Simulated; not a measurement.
# Magnetic state of FeAgO2 from several starts

Does FeAgO2 prefer parallel or opposed moments?

Calculated with an electronic-structure code; PBEsol with U = 4.5 eV on Fe d; plane-wave spin-polarised DFT, collinear, PAW, self-consistent single point; PAW set soft_1.

**1. Set-up**

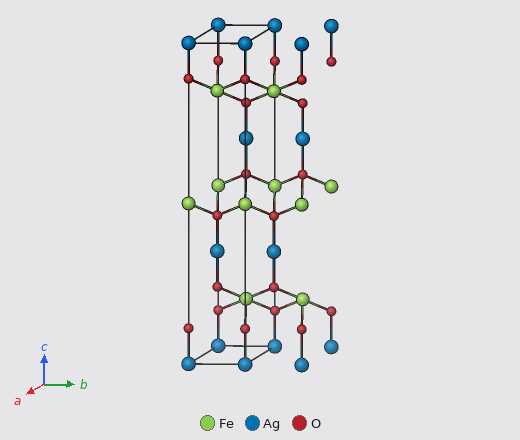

The starting structure, seen from a free direction (iron green, silver blue, oxygen red). 1×2×1 cells are drawn. This picture shows the conventional cell, with its axes. Some periodic images of atoms are drawn too.

**2. Order 1, typed as ferro +**

The density is converged from the given moments; the state reached depends on that start.

All moments start parallel, the simplest order.

Input file input.yaml:

```yaml
crystal:
  lattice:
    - [1.51955, 0.8773126015, 6.1966666667]
    - [-1.51955, 0.8773126015, 6.1966666667]
    - [0.0, -1.7546252031, 6.1966666667]
  atoms:
    - { symbol: Fe, position: [0.5, 0.5, 0.5], spin: 4.0 }
    - { symbol: Ag, position: [0.0, 0.0, 0.0] }
    - { symbol: O, position: [0.1112, 0.1112, 0.1112] }
    - { symbol: O, position: [0.8888, 0.8888, 0.8888] }
magnetization:
  spin_polarized: true
kpoints:
  mp_grid: { grid: [10, 10, 10] }
hamiltonian:
  xc: pbesol
  hubbard:
    sites: [{ species: Fe, l: d, u_eff: 4.5 }]
    projectors: ortho-atomic
  pseudopotentials: { kind: paw, paw: { folder: soft_1 }, xc_functional: pbe }
scf:
  occupations: { method: fermi_dirac, width: 0.05 }
checkpoint:
  write: ground.run
  compress: false
  write_wavefunctions: false
  write_every: 100000
```

Command:

```sh
> dft run input.yaml --threads 4 --pin off --max-ram 8192MiB --backend cpu --events-out ev --progress --plain --runs-dir out
```

Numbers of over 12 decimals in the logs are rounded to 6 here.

The program printed:

```text
basis.fft_grid_basis auto: the FFT boxes are laid along the combinations [[1, 0, -1], [0, 1, -1], [0, 0, 1]] of the cell's own vectors, 3.039, 3.039 and 6.440 Å long. The dense box has 24×24×45 points. Along the cell's own vectors, as sized, it would have 45×45×45, 3.52 times as many. Of the 12 symmetry operations that the crystal satisfies within crystal.symmetry.tolerance (time reversal apart; of a slab, those that [...]
Engine: dft, x86_64-unknown-linux-gnu
Pseudopotentials: kind: paw
Pseudopotential: Fe, paw, valence charge 16, recommended cutoff 420 eV (normal), soft_1/Fe.paw
Pseudopotential: Ag, paw, valence charge 19, recommended cutoff 420 eV (normal), soft_1/Ag.paw
Pseudopotential: O, paw, valence charge 6, recommended cutoff 420 eV (normal), soft_1/O.paw
Functional definition: PBEsol
  exchange = pbesol_x
  correlation = pbesol_c
Crystal: 4 atoms, lattice volume = 49.565 Å³
Basis set: ecut = 420 eV, 951 PW (Γ), FFT grids on a1−a3, a2−a3, a3
Bands: 31, of which v1, the nominal top of the filled ones, is band 24 counted from 1 (23 counted from 0)
Symmetry: 12 space group operations
Space group: R-3m (ITA 166), of the structure as read, at distance tolerance 3.7e-5 Å
Magnetic group: BNS 166.97 (UNI 1327), of the structure as read, at distance tolerance 3.7e-5 Å
k-points: 116 of 1000
Non-local potential: Fe, projectors of the file, l = 0: 3, l = 1: 2, l = 2: 3, l = 3: 1
Non-local potential: Ag, projectors of the file, l = 0: 3, l = 1: 2, l = 2: 2, l = 3: 1
Non-local potential: O, projectors of the file, l = 0: 2, l = 1: 2, l = 2: 1
PAW form: soft (Blöchl's): semilocal exchange-correlation on the pseudo side does not see the compensation charge
PAW frozen core: Fe, regenerated for the run's functional, and the local potential with it (the file was generated under x = pbe(κ = 0.804, μ = 0.219515), c = pbe(β = 0.066725))
PAW frozen core: Ag, regenerated for the run's functional, and the local potential with it (the file was generated under x = pbe(κ = 0.804, μ = 0.219515), c = pbe(β = 0.066725))
PAW frozen core: O, regenerated for the run's functional, and the local potential with it (the file was generated under x = pbe(κ = 0.804, μ = 0.219515), c = pbe(β = 0.066725))
PAW one-centre angular grid: Fe, 590 points (default); XC on 64 Gauss nodes
PAW one-centre angular grid: Ag, 590 points (default); XC on 64 Gauss nodes
PAW one-centre angular grid: O, 110 points (default); XC on 64 Gauss nodes
Initial density: superposition of atomic densities (chi_scale 0.1, normalization cell, long waves kept (reshape's long-wave potential 0.59 eV rms))
Starting moments: Σ|m| = 4 μB on 1 of 4 sites
Initial wavefunctions: pseudopotential atomic-orbital guess
Functional: x = pbesol(κ = 0.804, μ = 0.123457), c = pbesol(β = 0.046)
SCF iter   1: F=—  HF=-13088.921684 eV  |F-HF|=—  |Δ(HF+E_count)|=         —  Δρ=5.26e-2 (↑4.24e-2 ↓5.26e-2)  dr2=2.63e0  dr2_m=5.42e-1  M=4.907 μB ∫|m|=4.907 μB  β_m=1.00  ethr=3.10e-3  ⟨swp⟩=5.7  Hψ=25948  notcnv=0
preconditioner: auto → Kerker (q_TF=auto, 2.704 Å⁻¹)  [metal: Δε(μ)=0.007 eV  Ē_g=12.154 eV  σ=0.050 eV  W_gap=0.03  n_scr=16 (ndim 8)  ℏωp=29.4 eV  f_vac=0.000  D(μ)=1.10/eV (n_scr^D=2)]
spin=Collinear: Kerker preconditioning applied to the charge; magnetization (m = ρ↑ − ρ↓) channel mixes plain (no charge-response kernel on spin).
SCF iter   2: F=—  HF=-13088.853773 eV  |F-HF|=—  |Δ(HF+E_count)|=   6.79e-2  Δρ=2.28e-2 (↑1.81e-2 ↓2.28e-2)  dr2=1.47e0  dr2_m=3.11e-2  M=5.000 μB ∫|m|=5.000 μB  β_m=1.00  ethr=3.10e-3  ⟨swp⟩=2.0  Hψ=10280  notcnv=0  defer=352
preconditioner: auto → none  [insulator: Δε(μ)=0.388 eV  Ē_g=12.294 eV  σ=0.050 eV  W_gap=0.93  n_scr=16 (ndim 8)  ℏωp=29.4 eV  f_vac=0.001  D(μ)=0.00/eV (n_scr^D=0)  ε∞_Penn≈6.7]
SCF iter   3: F=—  HF=-13088.859630 eV  |F-HF|=—  |Δ(HF+E_count)|=   5.86e-3  Δρ=2.45e-2 (↑1.14e-2 ↓2.45e-2)  dr2=4.32e-1  dr2_m=4.45e-2  M=4.990 μB ∫|m|=4.990 μB  β_m=0.30  ethr=3.10e-3  ⟨swp⟩=2.9  Hψ=11453  notcnv=0  defer=355
SCF iter   4: F=—  HF=-13088.972660 eV  |F-HF|=—  |Δ(HF+E_count)|=   1.13e-1  Δρ=6.61e-3 (↑6.61e-3 ↓6.26e-3)  dr2=6.97e-2  dr2_m=1.38e-3  M=5.000 μB ∫|m|=5.000 μB  β_m=1.00  ethr=9.18e-4  ⟨swp⟩=2.4  Hψ=12722  notcnv=0  defer=371
SCF iter   5: F=—  HF=-13089.060516 eV  |F-HF|=—  |Δ(HF+E_count)|=   8.79e-2  Δρ=2.52e-3 (↑2.52e-3 ↓2.37e-3)  dr2=4.50e-3  dr2_m=7.19e-4  M=5.000 μB ∫|m|=5.000 μB  β_m=0.30  ethr=1.48e-4  ⟨swp⟩=2.5  Hψ=12664  notcnv=0  defer=365
SCF iter   6: F=—  HF=-13089.102814 eV  |F-HF|=—  |Δ(HF+E_count)|=   4.23e-2  Δρ=1.60e-3 (↑7.50e-4 ↓1.60e-3)  dr2=6.18e-4  dr2_m=3.48e-4  M=5.000 μB ∫|m|=5.000 μB  β_m=0.30  ethr=9.58e-6  ⟨swp⟩=2.0  Hψ=13139  notcnv=0  defer=365
SCF iter   7: F=—  HF=-13089.123312 eV  |F-HF|=—  |Δ(HF+E_count)|=   2.05e-2  Δρ=8.63e-4 (↑7.04e-4 ↓8.63e-4)  dr2=7.23e-5  dr2_m=2.38e-4  M=5.000 μB ∫|m|=5.000 μB  β_m=0.30  ethr=1.32e-6  ⟨swp⟩=2.0  Hψ=12106  notcnv=0  defer=365
Mixer restart at iter 7: flushing history
spin-set hold released at iteration 7 (site moments contracting): the magnetisation degrees of freedom join the quasi-Newton model from the next iteration; the mixer history was flushed
SCF iter   8: F=—  HF=-13089.133556 eV  |F-HF|=—  |Δ(HF+E_count)|=   1.02e-2  Δρ=7.75e-4 (↑5.63e-4 ↓7.75e-4)  dr2=3.41e-5  dr2_m=1.80e-4  M=5.000 μB ∫|m|=5.000 μB  β_m=0.65  ethr=1.54e-7  ⟨swp⟩=2.0  Hψ=12204  notcnv=0  defer=365
SCF iter   9: F=—  HF=-13089.144674 eV  |F-HF|=—  |Δ(HF+E_count)|=   1.11e-2  Δρ=4.69e-4 (↑4.69e-4 ↓4.07e-4)  dr2=3.25e-4  dr2_m=3.02e-5  M=5.000 μB ∫|m|=5.000 μB  β_m=0.62  ethr=7.26e-8  ⟨swp⟩=3.0  Hψ=17025  notcnv=0  defer=365
SCF iter  10: F=—  HF=-13089.144655 eV  |F-HF|=—  |Δ(HF+E_count)|=   1.97e-5  Δρ=3.10e-4 (↑1.60e-4 ↓3.10e-4)  dr2=1.10e-4  dr2_m=1.01e-5  M=5.000 μB ∫|m|=5.000 μB  β_m=0.60  ethr=7.26e-8  ⟨swp⟩=2.7  Hψ=12490  notcnv=0  defer=365
SCF iter  11: F=—  HF=-13089.144663 eV  |F-HF|=—  |Δ(HF+E_count)|=   8.37e-6  Δρ=2.93e-4 (↑9.13e-5 ↓2.93e-4)  dr2=4.80e-5  dr2_m=8.55e-6  M=5.000 μB ∫|m|=5.000 μB  β_m=0.59  ethr=7.26e-8  ⟨swp⟩=2.0  Hψ=11106  notcnv=0  defer=365
SCF iter  12: F=—  HF=-13089.144662 eV  |F-HF|=—  |Δ(HF+E_count)|=   9.57e-7  Δρ=8.40e-5 (↑8.40e-5 ↓4.36e-5)  dr2=5.86e-6  dr2_m=4.18e-7  M=5.000 μB ∫|m|=5.000 μB  β_m=0.54  ethr=7.26e-8  ⟨swp⟩=2.1  Hψ=11191  notcnv=0  defer=365
SCF iter  13: F=—  HF=-13089.144662 eV  |F-HF|=—  |Δ(HF+E_count)|=   2.94e-7  Δρ=3.27e-5 (↑2.32e-5 ↓3.27e-5)  dr2=5.98e-7  dr2_m=1.89e-7  M=5.000 μB ∫|m|=5.000 μB  β_m=0.47  ethr=1.25e-8  ⟨swp⟩=2.1  Hψ=9376  notcnv=0  defer=365
iter 14 met the thresholds in force, and the SCF goes on: an eigenvalue changes by 0.77 meV, over its tolerance of 0.50 meV (output.eigenvalues, Limitations)
SCF iter  14: F=-13089.144662 eV  HF=-13089.144662 eV  |F-HF|=1.50e-8  |Δ(HF+E_count)|=   8.86e-9  Δρ=1.33e-5 (↑8.98e-6 ↓1.33e-5)  dr2=4.05e-8  dr2_m=4.84e-8  M=5.000 μB ∫|m|=5.000 μB  β_m=0.67  ethr=2.13e-10  ⟨swp⟩=1.0  Hψ=18168  notcnv=0
SCF iter  15: F=-13089.144662 eV  HF=-13089.144662 eV  |F-HF|=7.16e-9  |Δ(HF+E_count)|=   1.35e-8  Δρ=4.28e-6 (↑1.74e-6 ↓4.28e-6)  dr2=8.87e-9  dr2_m=2.55e-9  M=5.000 μB ∫|m|=5.000 μB  ethr=8.62e-11  ⟨swp⟩=1.0  Hψ=18240  notcnv=0
SCF 1 converged in 15 iterations: F = -13089.144662 eV  dr2 = 8.87e-9
  greatest PAW one-centre occupation: 1.001 electrons in one spin orbital (limit 2), on the Fe atom at site 0 (counted from 0), in its partial waves of l = 1
SCF converged after 15 iterations
an eigenvalue changed by more than its tolerance at an iteration that met the thresholds in force, so the SCF went on 1 time: the last check found none over its tolerance
Magnetization: 5.0000 μB (26.0000 up, 21.0000 down)
Absolute magnetization: 5.0001 μB (∫|ρ↑−ρ↓|, with the PAW one-centre terms)
Spin contamination: 0.0044 ħ² per cell (⟨S²⟩ above its minimum at these occupations)
Per-site moments (μB) at R_I (Å): [(3.936225, 0.839509), (0.040437, 0.852723), (0.286546, 0.839509), (0.286546, 0.839509)]
Free energy (F): -13089.144662 eV
Harris-Foulkes:  -13089.144662 eV  (|F-HF|=7.16e-9)
Internal energy: -13089.144661 eV  (E = F + TS)
E sigma→0 (E₀):  -13089.144662 eV
Entropy (-TS):   -0.000001 eV (-0.000 meV/atom)
Fermi energy:    12.086641 eV
--- Per-component energies (eV) ---
  E_band       = -659.472377
  E_kinetic    = 1119.057355
  E_local      = -5710.010378  (includes V_loc(G=0)·N_el)
  E_nonlocal   = 431.907104
  E_hartree    = 2464.606974
  E_xc         = -404.940819
  E_vxc        = -518.222376  (∫ρ·V_xc dr)
  E_hubbard    = 1.484986  (on-site DFT+U / exact-exchange correction)
  E_vhub       = -10.164922  (the Hubbard potential's part of the band-sum identity)
  E_paw        = -5548.570165  (= ΣΔE_a)
  E_vpaw       = -901.255925  (= ΣTr[D̂ρ^β])
  E_aug_tail   = 0.000635  (compensation charges beyond the density's cutoff)
  E_ewald      = -5443.252870
  E_core_change = 0.572518  (= ΣΔE_core)
  E_smearing   = -0.000001  (= −TS)
  E_closure    = 0.000000  (closes the sum)
  Σ components = -13089.144662   (vs F -13089.144662, Δ=0.00e0)
Occupation matrices written to <dir>
```

It took 6.6 s on 4 threads of Intel Xeon Platinum 8124M at 3.00GHz (Skylake/Cascade Lake), shared host; peak memory 0.61 GiB; 24 s of CPU time.

In the SCF lines HF is the Harris–Foulkes energy and dr2 the Hartree energy of the density residual, in eV; the loop may stop once dr2 is under the threshold and the program's other checks hold. Hψ counts applications of the Hamiltonian.

Site moment by atom:

```tsv
atom	site moment (μB)
Fe1	3.94
Ag2	0.04
O3	0.29
O4	0.29
```

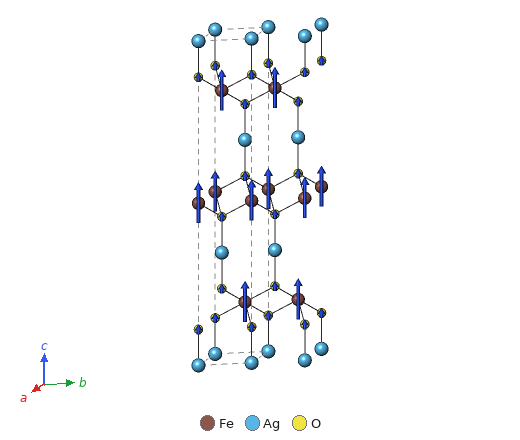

Site moment as arrows, the longest 3.94 μB. Up and down stand for the sign. Arrows give size and sign along the axis of quantisation, drawn up and down the page. Each arrow also spans its atom, so small moments look longer than they are. 1×2×1 conventional cells are drawn. Some periodic images of atoms are drawn too.

The run ends ferromagnetic, with moments up to 3.94 μB.

**3. Run 2 (antiferro q=(0,0,1/2) +−)**

Wavevectors q are in fractions of the reciprocal vectors of the first cell as typed.

Opposed moments come next; the k mesh has the same density, so that energies compare.

To compare like with like, the orbital state of the lowest run so far is carried over.

This order needs a doubled cell of 8 atoms.

Input file input.yaml:

```yaml
crystal:
  lattice:
    - [1.51955, 0.8773126015, 6.1966666667]
    - [-1.51955, 0.8773126015, 6.1966666667]
    - [0.0, -3.5092504062, 12.3933333334]
  atoms:
    - { symbol: Fe, position: [0.5, 0.5, 0.25], spin: 4.0 }
    - { symbol: Fe, position: [0.5, 0.5, 0.75], spin: -4.0 }
    - { symbol: Ag, position: [0.0, 0.0, 0.0] }
    - { symbol: Ag, position: [0.0, 0.0, 0.5] }
    - { symbol: O, position: [0.1112, 0.1112, 0.0556] }
    - { symbol: O, position: [0.1112, 0.1112, 0.5556] }
    - { symbol: O, position: [0.8888, 0.8888, 0.4444] }
    - { symbol: O, position: [0.8888, 0.8888, 0.9444] }
magnetization:
  spin_polarized: true
kpoints:
  mp_grid: { grid: [10, 10, 5] }
hamiltonian:
  xc: pbesol
  hubbard:
    occupation_matrices:
      a0_more:
        matrix:
          - [0.9977, 0.0, 0.0, 0.0, 0.0]
          - [0.0, 0.9959, 0.0, 0.0, -0.0019]
          - [0.0, 0.0, 0.9959, -0.0019, 0.0]
          - [0.0, 0.0, -0.0019, 0.9963, 0.0]
          - [0.0, -0.0019, 0.0, 0.0, 0.9963]
      a0_less:
        matrix:
          - [0.0636, 0.0, 0.0, 0.0, 0.0]
          - [0.0, 0.2208, 0.0, 0.0, 0.1115]
          - [0.0, 0.0, 0.2208, 0.1115, 0.0]
          - [0.0, 0.0, 0.1115, 0.175, 0.0]
          - [0.0, 0.1115, 0.0, 0.0, 0.175]
    sites:
      - { site: 0, l: d, u_eff: 4.5, starting_ns: [{ spin: up, occupation_matrix: a0_more }, { spin: down, occupation_matrix: a0_less }] }
      - { site: 1, l: d, u_eff: 4.5, starting_ns: [{ spin: up, occupation_matrix: a0_less }, { spin: down, occupation_matrix: a0_more }] }
    projectors: ortho-atomic
  pseudopotentials: { kind: paw, paw: { folder: soft_1 }, xc_functional: pbe }
scf:
  occupations: { method: fermi_dirac, width: 0.05 }
  lower_state_search: "off"
checkpoint:
  write: ground.run
  compress: false
  write_wavefunctions: false
  write_every: 100000
```

The program printed:

```text
[...]
Crystal: 8 atoms, lattice volume = 99.131 Å³
Basis set: ecut = 420 eV, 1917 PW (Γ), FFT grids on a1−a2, a2, −a1−a2+a3
Bands: 62, of which v1, the nominal top of the filled ones, is band 47 counted from 1 (46 counted from 0)
Symmetry: 4 space group operations
[...]
k-points: 141 of 500
[...]
Starting moments: Σ|m| = 8 μB on 2 of 8 sites
Starting magnetic order: antiferromagnet; a translation exchanges its spin sublattices: spin-degenerate at every k-point
[...]
SCF iter   1: F=—  HF=-26178.357026 eV  |F-HF|=—  |Δ(HF+E_count)|=         —  Δρ=4.43e-2 (↑4.43e-2 ↓4.43e-2)  dr2=5.53e0  dr2_m=6.56e-1  M=0.000 μB ∫|m|=8.647 μB  β_m=1.00  ethr=3.10e-3  ⟨swp⟩=5.5  Hψ=29511  notcnv=0  defer=22
[...]
spin=Collinear: Resta preconditioning applied to the charge; magnetization (m = ρ↑ − ρ↓) channel mixes plain (no charge-response kernel on spin).
SCF iter   2: F=—  HF=-26177.881981 eV  |F-HF|=—  |Δ(HF+E_count)|=   4.75e-1  Δρ=2.03e-2 (↑2.03e-2 ↓2.03e-2)  dr2=2.20e0  dr2_m=9.49e-2  M=0.000 μB ∫|m|=9.004 μB  β_m=1.00  ethr=3.10e-3  ⟨swp⟩=2.0  Hψ=11451  notcnv=0  defer=953
[...]
SCF iter  14: F=-26178.338400 eV  HF=-26178.338400 eV  |F-HF|=1.10e-8  |Δ(HF+E_count)|=   4.69e-9  Δρ=2.96e-6 (↑2.96e-6 ↓2.96e-6)  dr2=2.48e-8  dr2_m=1.93e-9  M=0.000 μB ∫|m|=8.972 μB  ethr=1.06e-10  ⟨swp⟩=1.0  Hψ=20807  notcnv=0
SCF 1 converged in 14 iterations: F = -26178.338400 eV  dr2 = 2.48e-8
[...]
SCF converged after 14 iterations
Magnetization: 0.0000 μB (47.0000 up, 47.0000 down)
Absolute magnetization: 8.9857 μB (∫|ρ↑−ρ↓|, with the PAW one-centre terms)
[...]
Per-site moments (μB) at R_I (Å): [(3.911806, 0.839509), (-3.911806, 0.839509), (3.150325303949659e-16, 0.852723), (-3.145955612140834e-16, 0.852723), (0.086232, 0.839509), (-0.086232, 0.839509), (0.086232, 0.839509), (-0.086232, 0.839509)]
Free energy (F): -26178.338400 eV
[...]
Internal energy: -26178.338399 eV  (E = F + TS)
E sigma→0 (E₀):  -26178.338399 eV
Entropy (-TS):   -0.000000 eV (-0.000 meV/atom)
Fermi energy:    12.079720 eV
[...]
--- Specified on-site occupations, and those of the state reported ---
  electrons in the specified blocks: 11.6746 specified, 11.6923 found
  site 0 (l=d) ↓: largest change of an orbital's occupation 0.0149; electrons 0.8552 specified, 0.8689 found; spectral distance 0.0166
  site 1 (l=d) ↑: largest change of an orbital's occupation 0.0149; electrons 0.8552 specified, 0.8689 found; spectral distance 0.0166
[...]
Occupation matrices written to <dir>
```

Wall time 17 s (4 threads); peak memory 1.4 GiB.

Site moment by atom:

```tsv
atom	site moment (μB)
Fe1	3.91
Fe2	-3.91
Ag3	0.00
Ag4	0.00
O5	0.09
O6	-0.09
O7	0.09
O8	-0.09
```

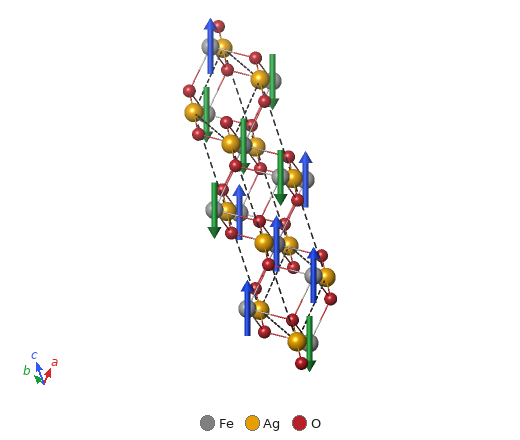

Site moment as arrows, the longest 3.91 μB. Up and down stand for the sign. Arrows give size and sign along the axis of quantisation, drawn up and down the page. The two directions have two colours. Some periodic images of atoms are drawn too.

The run ends antiferromagnetic, with moments up to 3.91 μB, 6.13 meV an atom below the first run in free energy.

**4. Run 3 (antiferro q=(1/2,1/2,1/2) +−)**

The density is converged from the given moments; the state reached depends on that start.

The shells start from the occupation matrices of the lowest run so far, in the hope that the orders share one orbital state.

The cell is doubled to 8 atoms to hold this order.

This run holds the same structure in another cell (a 6.440 → 12.881 Å, b 6.440 → 12.517 Å, c 12.881 → 12.517 Å, α 27.3 → 13.9°, β 27.3 → 13.6°, γ 27.3 → 13.6°).

Input file input.yaml:

```yaml
crystal:
  lattice:
    - [3.0391, 1.754625203, 12.3933333334]
    - [0.0, 1.754625203, 12.3933333334]
    - [1.51955, -0.8773126016, 12.3933333334]
  atoms:
    - { symbol: Fe, position: [0.75, 0.5, 0.5], spin: 4.0 }
    - { symbol: Fe, position: [0.25, 0.5, 0.5], spin: -4.0 }
    - { symbol: Ag, position: [0.0, 0.0, 0.0] }
    - { symbol: Ag, position: [0.5, 0.0, 0.0] }
    - { symbol: O, position: [0.9444, 0.1112, 0.1112] }
    - { symbol: O, position: [0.4444, 0.1112, 0.1112] }
    - { symbol: O, position: [0.5556, 0.8888, 0.8888] }
    - { symbol: O, position: [0.0556, 0.8888, 0.8888] }
magnetization:
  spin_polarized: true
kpoints:
  mp_grid: { grid: [5, 10, 10] }
hamiltonian:
  xc: pbesol
  hubbard:
    occupation_matrices:
      a0_more:
        matrix:
          - [0.9974, 0.0, 0.0005, 0.0001, 0.0]
          - [0.0, 0.9934, 0.0, 0.0, -0.0026]
          - [0.0005, 0.0, 0.9946, -0.0026, 0.0]
          - [0.0001, 0.0, -0.0026, 0.9958, 0.0]
          - [0.0, -0.0026, 0.0, 0.0, 0.9959]
      a0_less:
        matrix:
          - [0.0703, 0.0, -0.0039, 0.0034, 0.0]
          - [0.0, 0.2334, 0.0, 0.0, 0.1064]
          - [-0.0039, 0.0, 0.2153, 0.1068, 0.0]
          - [0.0034, 0.0, 0.1068, 0.1715, 0.0]
          - [0.0, 0.1064, 0.0, 0.0, 0.1784]
    sites:
      - { site: 0, l: d, u_eff: 4.5, starting_ns: [{ spin: up, occupation_matrix: a0_more }, { spin: down, occupation_matrix: a0_less }] }
      - { site: 1, l: d, u_eff: 4.5, starting_ns: [{ spin: up, occupation_matrix: a0_less }, { spin: down, occupation_matrix: a0_more }] }
    projectors: ortho-atomic
  pseudopotentials: { kind: paw, paw: { folder: soft_1 }, xc_functional: pbe }
scf:
  occupations: { method: fermi_dirac, width: 0.05 }
  lower_state_search: "off"
checkpoint:
  write: ground.run
  compress: false
  write_wavefunctions: false
  write_every: 100000
```

The program printed:

```text
Warning: crystal.symmetry: narrowed to the stabiliser of the occupation matrices — unitary ops 12 → 4, anti-unitary 12 → 4; lowered by the specified shells (site 0, l: d), (site 1, l: d); largest admitted image defect 4.4e-16, smallest excluded 1.4e-2 — at a splitting's scale: the group the occupation matrices' own texture admits
[...]
Crystal: 8 atoms, lattice volume = 99.131 Å³
[...]
Free energy (F): -26178.304527 eV
[...]
Internal energy: -26178.304527 eV  (E = F + TS)
E sigma→0 (E₀):  -26178.304527 eV
Entropy (-TS):   -0.000000 eV (-0.000 meV/atom)
Fermi energy:    12.039291 eV
[...]
--- Specified on-site occupations, and those of the state reported ---
  electrons in the specified blocks: 11.6920 specified, 11.6791 found
[...]
Occupation matrices written to <dir>
[key lines of the parts left out:]
SCF converged after 14 iterations
Magnetization: 0.0000 μB (47.0000 up, 47.0000 down)
```

The job ended after 17 s (4 threads; peak memory 1.4 GiB).

Site moment by atom:

```tsv
atom	site moment (μB)
Fe1	3.93
Fe2	-3.93
Ag3	0.00
Ag4	0.00
O5	-0.28
O6	0.28
O7	-0.28
O8	0.28
```

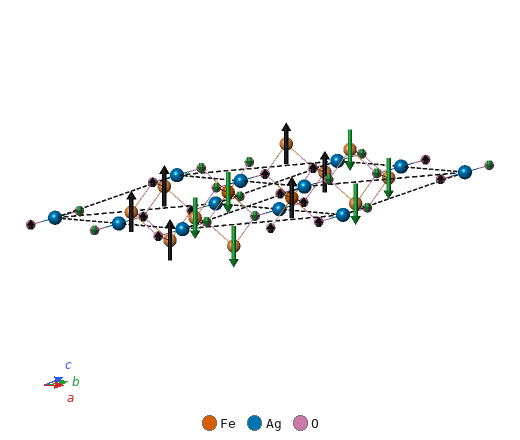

Site moment as arrows, the longest 3.93 μB. Up and down stand for the sign. Arrows give size and sign along the axis of quantisation, drawn up and down the page. Each arrow also spans its atom, so small moments look longer than they are. The two directions have two colours. Some periodic images of atoms are drawn too.

The run ends antiferromagnetic, with moments up to 3.93 μB, 1.90 meV an atom below the first run in free energy.

(Part 1 of 2 ends here.)

[Logs and program files are shortened in this print: banners, set-up blocks, solver, clock and traceback lines can be left out without a mark of their own.]

[Logs are printed without paths, hosts, clocks, repeated set-up lines and the standing remarks that a program may print on its own settings, such as how far it seeks lower states.]

[Hosts, paths, dates, database ids (printed as entryN), source tags and the programs' standing remarks are cut or masked in the printed files.]

[Where a cell is said to come from a database of computed structures, the database is the Materials Project.]
